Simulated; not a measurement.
**Geometry relaxation, with input and output: Si4Cl (part 1 of 3)**

- system: Si4Cl (slab, 5 atoms in the cell)
- method: DFT PBE, scalar-relativistic, plane waves, PAW, PAW set soft_1, spin-polarised

The structure derives from an entry of the Crystallography Open Database. The input holds or restrains some coordinates. Forces given for the steps count only the free coordinates. Figures and captions count atoms from 1; the log counts them from 0 in places.

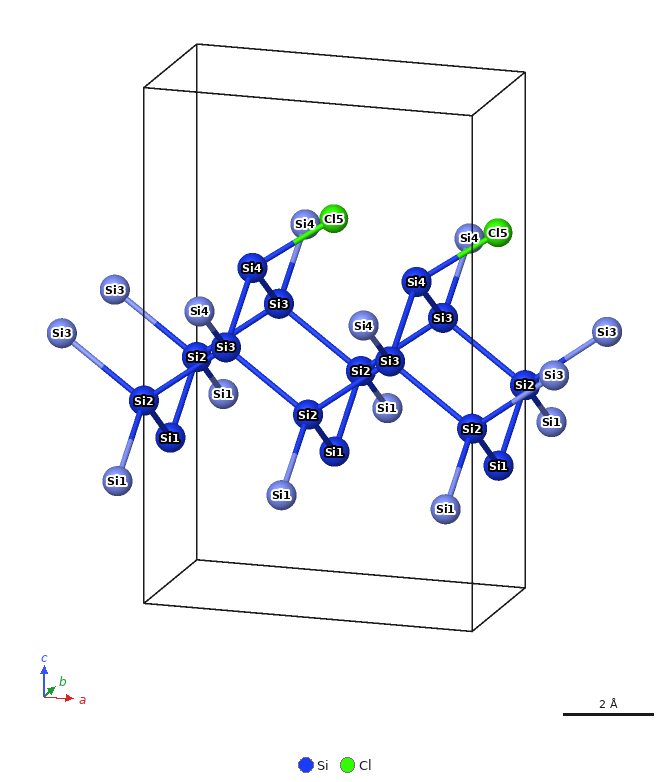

Figure 1. The starting structure (ball-and-stick view of the 2 × 1 repeat of the cell, with the vacuum cut short, seen slightly off an axis; neighbours outside the cell are drawn fainter; atoms are numbered from 1 in the order of the input). An atom can appear more than once, as a periodic image.

The input:
```yaml
crystal:
  lattice:
    - [3.8675355701, 0.0, 0.0]
    - [0.0, 3.8675355701, 0.0]
    - [0.0, 0.0, 19.6115149602]
  atoms:
    - { symbol: Si, position: [0.0, 0.5, 0.2039618055] }
    - { symbol: Si, position: [0.0, 0.0, 0.2736851449] }
    - { symbol: Si, position: [0.5, 0.0, 0.3452315365] }
    - { symbol: Si, position: [0.5, 0.5, 0.4136098092] }
    - { symbol: Cl, position: [0.875, 0.875, 0.4588817039], spin: 1.0 }
basis:
  ecutwfc: 420
kpoints:
  mp_grid: { grid: [7, 7, 1] }
hamiltonian:
  xc: pbe
  pseudopotentials: { kind: paw, paw: { folder: soft_1 } }
scf:
  occupations: { method: gaussian, width: 0.05 }
output:
  forces: true
  eigenvalues: true
  populations: true
magnetization:
  spin_polarized: true
relax:
  adjacent_minimum: "off"
  f_tol: 0.025
  max_steps: 16
  constraints: [{ sites: [0, 1, 2, 3] }, { sites: [4], fix: xy }]
efield:
  axis: 3
  dipole_correction: true
  ramp_width: 0.04
```

Run on 1 thread of AMD EPYC (Zen 5), 32 GiB of memory available, shared host.

Run as:
```bash
dft run input.yaml --threads 1 --pin off --max-ram 3072MiB --backend cpu --events-out ev --progress --plain --runs-dir out
```

The program's output:
```
Engine: dft, x86_64-unknown-linux-gnu
Pseudopotentials: kind: paw
Pseudopotential: Si, paw, valence charge 4, recommended cutoff 420 eV (normal), [file]
Pseudopotential: Cl, paw, valence charge 7, recommended cutoff 420 eV (normal), [file]
Functional definition: PBE
  parameter kappa = 0.804
  parameter beta = 0.06672455060314922
  exchange = pbe_x(kappa = kappa, mu = beta*pi^2/3)
  correlation = pbe_c(beta = beta)
Crystal: 5 atoms, lattice volume = 293.346 Å³
Basis set: ecut = 420 eV, 5801 PW (Γ), exchange–correlation on 54×54×270 points (8 copies of the dense FFT grid, shifted against one another)
Bands: 17, of which v1, the nominal top of the filled ones, is band 12 counted from 1 (11 counted from 0)
Symmetry: 1 space group operations
k-points: 25 of 49 (time reversal used)
Non-local potential: Si, projectors of the file, l = 0: 2, l = 1: 2, l = 2: 1
Non-local potential: Cl, projectors of the file, l = 0: 2, l = 1: 2, l = 2: 1
PAW form: soft (Blöchl's): semilocal exchange-correlation on the pseudo side does not see the compensation charge
PAW one-centre angular grid: Si, 110 points (default); XC on 64 Gauss nodes
PAW one-centre angular grid: Cl, 110 points (default); XC on 64 Gauss nodes
Initial density: superposition of atomic densities (neutral atoms: chi_scale 0, normalization atom)
Starting moments: Σ|m| = 1 μB on 1 of 5 sites
Initial wavefunctions: pseudopotential atomic-orbital guess
Functional: x = pbe(κ = 0.804, μ = 0.2195149727645171), c = pbe(β = 0.06672455060314922)
SCF iter   1: F=—  HF=-3620.521080 eV  |F-HF|=—  |Δ(HF+E_count)|=         —  Δρ=1.51e-2 (↑1.46e-2 ↓1.51e-2)  dr2=4.51e0  dr2_m=2.01e-1  M=0.114 μB ∫|m|=0.197 μB  β_m=0.30  ethr=3.10e-3  p=-0.000 e·Å  D=-4.36e-7 V/Å  ΔV_dip=0.00 eV  dr2_dipole=6.84e-1  V_vac-E_F(+/−)=5.88/5.88 eV  ⟨swp⟩=11.7  Hψ=7731  notcnv=0
efield: sawtooth ramp at fractional position 0.8114 (placed from the atoms, in the widest stretch of the axis that holds none; the zero of the levels goes with the place), width 0.0400; the density the first Hamiltonian is built on has a dipole p = -0.000 e·Å; the dipole correction subtracts the counter field D = -4.36e-7 V/Å, which shifts the + side's vacuum level by +0.00 eV against the − side's; the planar-averaged density in the ramp window peaks in size at 3.7e-7 e/Å³
preconditioner: auto → Resta (q_TF=auto, 1.785 Å⁻¹)  ε∞=2.9  [insulator: Δε(μ)=0.069 eV  Ē_g=7.282 eV  σ=0.050 eV  W_gap=0.56  n_scr=30 (ndim 8)  ℏωp=9.9 eV  f_vac=0.543  D(μ)=2.33/eV (n_scr^D=6)  ε∞_Penn≈2.9  vacuum switching on, ρ_ref=3.8e-3 e/Å³]
spin=Collinear: Resta preconditioning applied to the charge; magnetization (m = ρ↑ − ρ↓) channel mixes plain (no charge-response kernel on spin).
SCF iter   2: F=—  HF=-3620.495582 eV  |F-HF|=—  |Δ(HF+E_count)|=   2.55e-2  Δρ=1.38e-2 (↑1.03e-2 ↓1.38e-2)  dr2=1.01e1  dr2_m=1.18e-1  M=0.118 μB ∫|m|=0.161 μB  β_m=0.30  ethr=3.10e-3  p=0.158 e·Å  D=9.77e-2 V/Å  ΔV_dip=-1.92 eV  dr2_dipole=3.84e0  V_vac-E_F(+/−)=4.52/6.44 eV  ⟨swp⟩=4.2  Hψ=1995  notcnv=0  defer=49  κ⁻¹=1.0e0(r=1)
preconditioner: auto → LDOS  [metal: Δε(μ)=0.014 eV  Ē_g=7.399 eV  σ=0.050 eV  W_gap=0.16  n_scr=30 (ndim 8)  ℏωp=9.9 eV  f_vac=0.543  D(μ)=5.96/eV (n_scr^D=38)]
spin=Collinear: LDOS preconditioning applied to the charge; magnetization (m = ρ↑ − ρ↓) channel mixes plain (no charge-response kernel on spin).
SCF iter   3: F=—  HF=-3620.178333 eV  |F-HF|=—  |Δ(HF+E_count)|=   3.17e-1  Δρ=9.09e-3 (↑8.20e-3 ↓9.09e-3)  dr2=1.21e0  dr2_m=5.85e-2  M=0.115 μB ∫|m|=0.151 μB  β_m=0.30  ethr=3.10e-3  p=0.063 e·Å  D=3.88e-2 V/Å  ΔV_dip=-0.76 eV  dr2_dipole=6.34e-3  V_vac-E_F(+/−)=5.27/6.03 eV  ⟨swp⟩=3.1  Hψ=1525  notcnv=0  defer=46  κ⁻¹=2.4e-3(r=2)
SCF iter   4: F=—  HF=-3619.966013 eV  |F-HF|=—  |Δ(HF+E_count)|=   2.12e-1  Δρ=4.21e-3 (↑4.21e-3 ↓4.13e-3)  dr2=2.32e-1  dr2_m=3.19e-2  M=0.119 μB ∫|m|=0.139 μB  β_m=0.30  ethr=3.10e-3  p=0.080 e·Å  D=4.92e-2 V/Å  ΔV_dip=-0.97 eV  dr2_dipole=4.13e-2  V_vac-E_F(+/−)=4.79/5.76 eV  ⟨swp⟩=3.7  Hψ=1720  notcnv=0  defer=47  κ⁻¹=2.0e-4(r=3)
SCF iter   5: F=—  HF=-3619.959063 eV  |F-HF|=—  |Δ(HF+E_count)|=   6.95e-3  Δρ=3.17e-3 (↑3.17e-3 ↓2.63e-3)  dr2=1.03e-1  dr2_m=1.75e-2  M=0.115 μB ∫|m|=0.130 μB  β_m=0.30  ethr=1.01e-3  p=0.049 e·Å  D=3.05e-2 V/Å  ΔV_dip=-0.60 eV  dr2_dipole=1.16e-2  V_vac-E_F(+/−)=4.90/5.50 eV  ⟨swp⟩=2.3  Hψ=1209  notcnv=0  defer=48  κ⁻¹=8.4e-5(r=4)
SCF iter   6: F=—  HF=-3619.957961 eV  |F-HF|=—  |Δ(HF+E_count)|=   1.10e-3  Δρ=2.10e-3 (↑2.10e-3 ↓1.98e-3)  dr2=9.53e-3  dr2_m=9.68e-3  M=0.113 μB ∫|m|=0.124 μB  β_m=0.30  ethr=4.49e-4  p=0.048 e·Å  D=2.97e-2 V/Å  ΔV_dip=-0.58 eV  dr2_dipole=1.09e-3  V_vac-E_F(+/−)=4.81/5.39 eV  ⟨swp⟩=2.9  Hψ=1292  notcnv=0  defer=46  κ⁻¹=3.7e-5(r=5)
SCF iter   7: F=—  HF=-3619.961673 eV  |F-HF|=—  |Δ(HF+E_count)|=   3.71e-3  Δρ=1.46e-3 (↑1.46e-3 ↓1.41e-3)  dr2=2.72e-3  dr2_m=5.40e-3  M=0.112 μB ∫|m|=0.121 μB  β_m=0.30  ethr=4.14e-5  p=0.043 e·Å  D=2.62e-2 V/Å  ΔV_dip=-0.51 eV  dr2_dipole=5.62e-4  V_vac-E_F(+/−)=4.82/5.33 eV  ⟨swp⟩=2.3  Hψ=1380  notcnv=0  defer=46  κ⁻¹=5.6e-6(r=6)
SCF iter   8: F=—  HF=-3619.963733 eV  |F-HF|=—  |Δ(HF+E_count)|=   2.06e-3  Δρ=1.07e-3 (↑1.06e-3 ↓1.07e-3)  dr2=2.56e-4  dr2_m=3.01e-3  M=0.112 μB ∫|m|=0.119 μB  β_m=0.76  ethr=1.18e-5  p=0.043 e·Å  D=2.64e-2 V/Å  ΔV_dip=-0.52 eV  dr2_dipole=3.11e-5  V_vac-E_F(+/−)=4.80/5.32 eV  ⟨swp⟩=1.1  Hψ=833  notcnv=0  defer=46
Mixer restart at iter 8: flushing history
spin-set hold released at iteration 8 (site moments contracting): the magnetisation degrees of freedom join the quasi-Newton model from the next iteration; the mixer history was flushed
SCF iter   9: F=—  HF=-3619.966197 eV  |F-HF|=—  |Δ(HF+E_count)|=   2.46e-3  Δρ=4.00e-4 (↑3.83e-4 ↓4.00e-4)  dr2=1.47e-4  dr2_m=3.90e-4  M=0.115 μB ∫|m|=0.120 μB  β_m=0.39  ethr=1.11e-6  p=0.042 e·Å  D=2.61e-2 V/Å  ΔV_dip=-0.51 eV  dr2_dipole=2.07e-5  V_vac-E_F(+/−)=4.81/5.32 eV  ⟨swp⟩=2.9  Hψ=1667  notcnv=0  defer=46
density mixer auto → msr1: a metal under ldos (density of states about μ 0.96 of a free-electron gas's, 30 screened modes)
SCF iter  10: F=—  HF=-3619.966601 eV  |F-HF|=—  |Δ(HF+E_count)|=   4.04e-4  Δρ=1.01e-4 (↑8.53e-5 ↓1.01e-4)  dr2=5.30e-5  dr2_m=1.71e-5  M=0.121 μB ∫|m|=0.125 μB  β_m=0.70  ethr=6.40e-7  p=0.042 e·Å  D=2.57e-2 V/Å  ΔV_dip=-0.50 eV  dr2_dipole=6.56e-6  V_vac-E_F(+/−)=4.81/5.31 eV  ⟨swp⟩=2.0  Hψ=1391  notcnv=0  defer=46
SCF iter  11: F=—  HF=-3619.966691 eV  |F-HF|=—  |Δ(HF+E_count)|=   8.99e-5  Δρ=6.23e-5 (↑5.82e-5 ↓6.23e-5)  dr2=4.05e-6  dr2_m=9.44e-6  M=0.136 μB ∫|m|=0.140 μB  β_m=0.85  ethr=6.79e-8  p=0.041 e·Å  D=2.51e-2 V/Å  ΔV_dip=-0.49 eV  dr2_dipole=2.64e-9  V_vac-E_F(+/−)=4.81/5.31 eV  ⟨swp⟩=14.6  Hψ=5821  notcnv=0
SCF iter  12: F=—  HF=-3619.966749 eV  |F-HF|=—  |Δ(HF+E_count)|=   5.79e-5  Δρ=5.63e-5 (↑5.39e-5 ↓5.63e-5)  dr2=2.12e-6  dr2_m=8.01e-6  M=0.148 μB ∫|m|=0.152 μB  β_m=0.92  ethr=1.76e-8  p=0.040 e·Å  D=2.49e-2 V/Å  ΔV_dip=-0.49 eV  dr2_dipole=2.95e-7  V_vac-E_F(+/−)=4.82/5.30 eV  ⟨swp⟩=8.1  Hψ=4572  notcnv=0
SCF iter  13: F=—  HF=-3619.966803 eV  |F-HF|=—  |Δ(HF+E_count)|=   5.35e-5  Δρ=5.08e-5 (↑5.08e-5 ↓4.81e-5)  dr2=1.96e-6  dr2_m=6.43e-6  M=0.160 μB ∫|m|=0.165 μB  β_m=0.96  ethr=9.21e-9  p=0.040 e·Å  D=2.49e-2 V/Å  ΔV_dip=-0.49 eV  dr2_dipole=2.46e-7  V_vac-E_F(+/−)=4.82/5.30 eV  ⟨swp⟩=8.2  Hψ=4636  notcnv=0
SCF iter  14: F=—  HF=-3619.966856 eV  |F-HF|=—  |Δ(HF+E_count)|=   5.29e-5  Δρ=4.25e-5 (↑4.25e-5 ↓4.10e-5)  dr2=1.22e-6  dr2_m=4.56e-6  M=0.174 μB ∫|m|=0.180 μB  β_m=0.45  ethr=8.53e-9  p=0.040 e·Å  D=2.49e-2 V/Å  ΔV_dip=-0.49 eV  dr2_dipole=1.98e-7  V_vac-E_F(+/−)=4.82/5.30 eV  ⟨swp⟩=8.5  Hψ=4726  notcnv=0
SCF iter  15: F=—  HF=-3619.966919 eV  |F-HF|=—  |Δ(HF+E_count)|=   6.34e-5  Δρ=3.09e-5 (↑3.09e-5 ↓2.76e-5)  dr2=6.24e-7  dr2_m=2.23e-6  M=0.195 μB ∫|m|=0.202 μB  β_m=0.74  ethr=5.31e-9  p=0.040 e·Å  D=2.49e-2 V/Å  ΔV_dip=-0.49 eV  dr2_dipole=4.60e-8  V_vac-E_F(+/−)=4.82/5.31 eV  ⟨swp⟩=9.3  Hψ=4935  notcnv=0
SCF iter  16: F=—  HF=-3619.966968 eV  |F-HF|=—  |Δ(HF+E_count)|=   4.92e-5  Δρ=1.34e-5 (↑1.34e-5 ↓1.22e-5)  dr2=3.79e-7  dr2_m=3.96e-7  M=0.226 μB ∫|m|=0.234 μB  β_m=0.98  ethr=2.71e-9  p=0.041 e·Å  D=2.50e-2 V/Å  ΔV_dip=-0.49 eV  dr2_dipole=6.35e-8  V_vac-E_F(+/−)=4.82/5.31 eV  ⟨swp⟩=10.8  Hψ=5184  notcnv=0
SCF iter  17: F=—  HF=-3619.966973 eV  |F-HF|=—  |Δ(HF+E_count)|=   4.79e-6  Δρ=6.99e-6 (↑6.99e-6 ↓6.85e-6)  dr2=5.19e-8  dr2_m=1.21e-7  M=0.233 μB ∫|m|=0.242 μB  β_m=0.99  ethr=1.65e-9  p=0.041 e·Å  D=2.51e-2 V/Å  ΔV_dip=-0.49 eV  dr2_dipole=4.20e-10  V_vac-E_F(+/−)=4.82/5.31 eV  ⟨swp⟩=7.9  Hψ=4287  notcnv=0
SCF iter  18: F=—  HF=-3619.966974 eV  |F-HF|=—  |Δ(HF+E_count)|=   1.06e-6  Δρ=4.52e-6 (↑4.52e-6 ↓3.40e-6)  dr2=7.72e-8  dr2_m=3.72e-8  M=0.234 μB ∫|m|=0.243 μB  β_m=0.99  ethr=2.26e-10  p=0.041 e·Å  D=2.51e-2 V/Å  ΔV_dip=-0.49 eV  dr2_dipole=1.14e-8  V_vac-E_F(+/−)=4.82/5.31 eV  ⟨swp⟩=5.7  Hψ=3377  notcnv=0
SCF iter  19: F=—  HF=-3619.966974 eV  |F-HF|=—  |Δ(HF+E_count)|=   3.39e-7  Δρ=2.40e-6 (↑2.40e-6 ↓2.10e-6)  dr2=4.35e-8  dr2_m=1.10e-8  M=0.235 μB ∫|m|=0.244 μB  β_m=1.00  ethr=2.26e-10  p=0.041 e·Å  D=2.51e-2 V/Å  ΔV_dip=-0.49 eV  dr2_dipole=1.03e-8  V_vac-E_F(+/−)=4.82/5.31 eV  ⟨swp⟩=4.6  Hψ=3118  notcnv=0
SCF iter  20: F=-3619.966975 eV  HF=-3619.966975 eV  |F-HF|=6.46e-9  |Δ(HF+E_count)|=   1.08e-7  Δρ=1.06e-6 (↑9.91e-7 ↓1.06e-6)  dr2=1.50e-8  dr2_m=1.26e-9  M=0.235 μB ∫|m|=0.244 μB  ethr=1.89e-10  p=0.041 e·Å  D=2.51e-2 V/Å  ΔV_dip=-0.49 eV  dr2_dipole=3.08e-9  V_vac-E_F(+/−)=4.82/5.31 eV  ⟨swp⟩=3.7  Hψ=2603  notcnv=0
SCF 1 converged in 20 iterations: F = -3619.966975 eV  dr2 = 1.50e-8
  greatest PAW one-centre occupation: 0.914 electrons in one spin orbital (limit 2), on the Cl atom at site 4 (counted from 0), in its partial waves of l = 0
relax step   1: F+E_penalty+E_count = -3619.96697453 eV  Δ(F+E_penalty+E_count) = +0.000e0 eV  max|allowed force component| = 1.451e0 eV/Å  Δτ_max = 0.0000 Å  (20 SCF iters, dr2 threshold 1.56e-5 eV, accepted)
Initial density: handed on by an earlier stage of this run
Starting moments: Σ|m| = 1 μB on 1 of 5 sites; this step starts from the density that it was given
Initial wavefunctions: those handed on with the density
iter 1 solved again at ethr=3.51e-4 eV; its pass at ethr=3.10e-3 eV (dr2=8.07e-2 eV) is discarded
```

Timing: the PBE relaxation behind this (5 atoms in its input) took 84 s (wall time) on one thread of AMD EPYC 9R45 (Zen 5). The machine was shared with other jobs. The program was a development build.
